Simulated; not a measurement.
ZnO

```
Zn O
1.0
     3.23093    0.00000    0.00000
    -1.61547    2.79807    0.00000
     0.00000    0.00000    4.83308
Zn O
2 2
Direct
  0.33333 0.66667 0.00158
  0.66667 0.33333 0.50158
  0.33333 0.66667 0.38052
  0.66667 0.33333 0.88052
```

Space group P6₃mc; changed on purpose from its base cell (engineering shear strain xz +0.0000, normal strain along z -0.0733); not relaxed (largest force 1.3 eV/Å); computed pressure about 15 GPa in this cell; PAW files of the earlier set (soft_1).

These are results of DFT PBEsol, scalar-relativistic, plane waves, PAW, not measurements.

In a PAW calculation such maps are meaningful between the atoms, not at the nuclei.

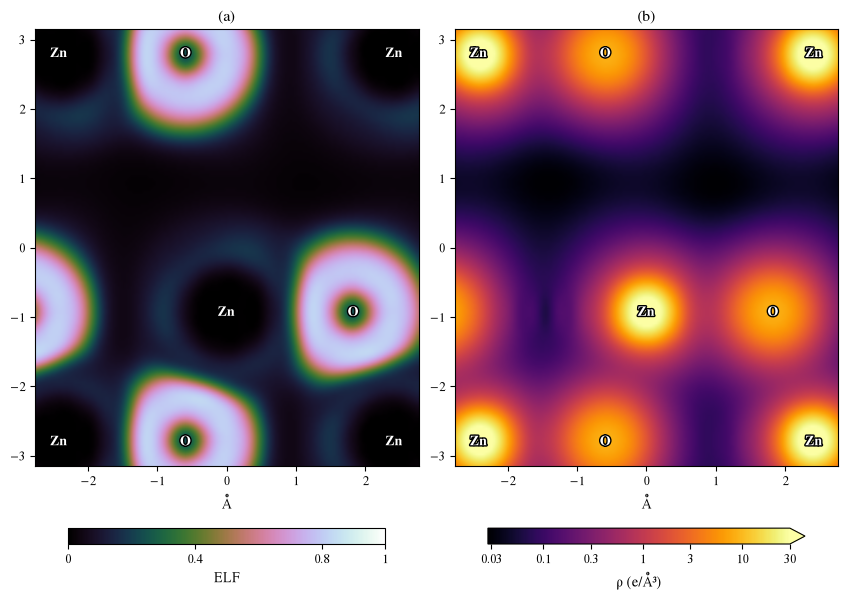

Figure 1. (a) electron localisation function; (b) valence charge density (pseudo) on the (110) plane of the conventional cell.

Question: What do the fields say about this system?

Answer: Atoms in the plane: Zn and O. Zn–O (1.83 Å): the density is about 0.84 e/Å³ at the midpoint; the ELF peaks at about 0.85 in the valence shell of O, 0.6 Å from its nucleus, and is about 0.30 at the midpoint; no shared electron pair shows on this line. Zn–O (1.96 Å): the density is about 0.63 e/Å³ at the midpoint; the ELF peaks at about 0.85 in the valence shell of O, 0.6 Å from its nucleus, and is about 0.25 at the midpoint; no shared electron pair shows on this line. Between the atoms the lowest density in this plane is 0.03 e/Å³.

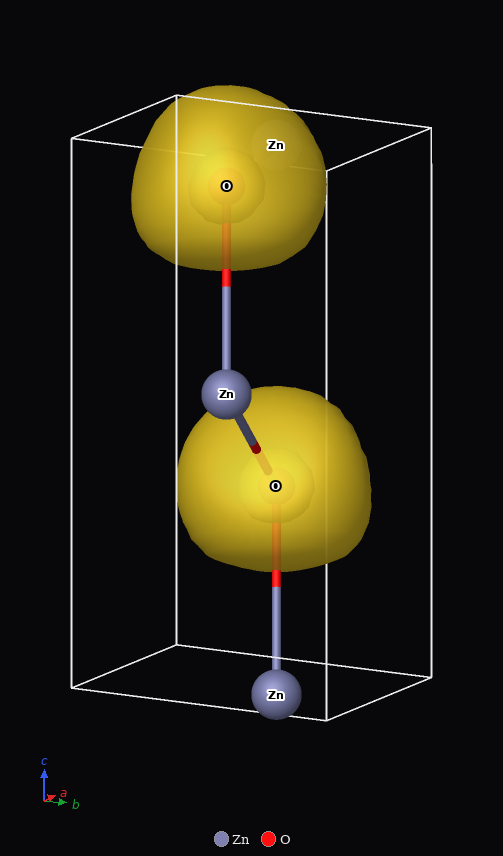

Figure 2. Isosurface of the ELF at 0.65 (yellow), seen at an oblique angle. Core shells and regions of very low density are left out. Sticks mark near contacts.

Question: What do the ELF domains correspond to?

Answer: At this value the surface marks out two regions wrapped around O (the valence shell of each), counted in one cell of 4 atoms. Any copies at cell faces, edges or corners count once. Profiles from the grid: Zn–O (1.95 Å): the ELF peaks at about 0.85 in the valence shell of O, 0.6 Å from its nucleus, and is about 0.25 at the midpoint (no shared electron pair shows on this line).

Question: Metal or insulator at this level of theory?

Answer: It is gapped, with a Kohn–Sham gap of 0.85 eV on the k-point mesh, an upper bound to the gap of this method.

Timing: the PBEsol single point behind this (4 atoms in its input) took 19 s on one thread of Arm Neoverse N1, with a peak memory of 0.35 GiB. Launch command: `dft run input.yaml --threads 1 --pin off --max-ram 2048MiB --backend cpu --events-out ev --progress --plain --runs-dir out`. The host was shared, and the program was a development build.
